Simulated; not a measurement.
# Band structure of SnSe₂

Three layers of SnSe₂; a = 3.811 Å in the plane. The plot shows bands computed with PBEsol and spin–orbit coupling (a plane-wave cutoff of 420 eV and 12 × 12 × 1 k-points). Zero is the top of the valence band.

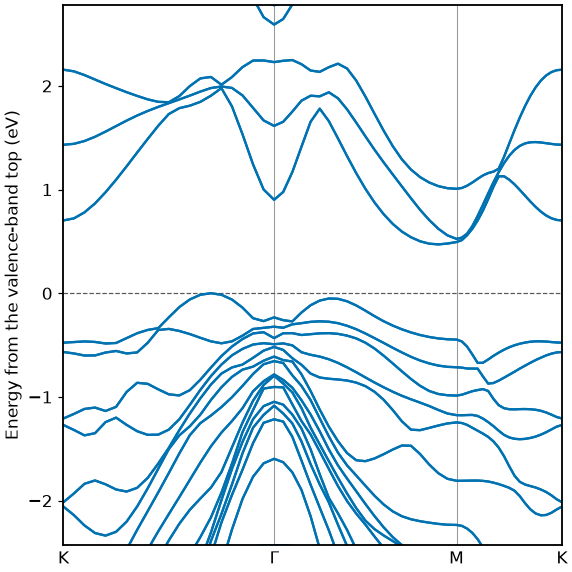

On the lines shown, the highest filled state is between Γ and K (about 30 % of the way from Γ), the lowest empty one between M and Γ (about 10 % of the way from M). That makes an indirect gap of 0.47 eV. Vertical transitions start at 0.90 eV, between M and Γ (about 15 % of the way from M). Gaps from PBEsol tend to fall short of measured ones, often by a third or more.

Run time: 11 min on 4 threads of Arm Neoverse V1, shared host (SCF and bands, PBEsol, spin-orbit, SnSe2, 9 atoms, k-mesh 12×12×1, cutoff 420 eV).
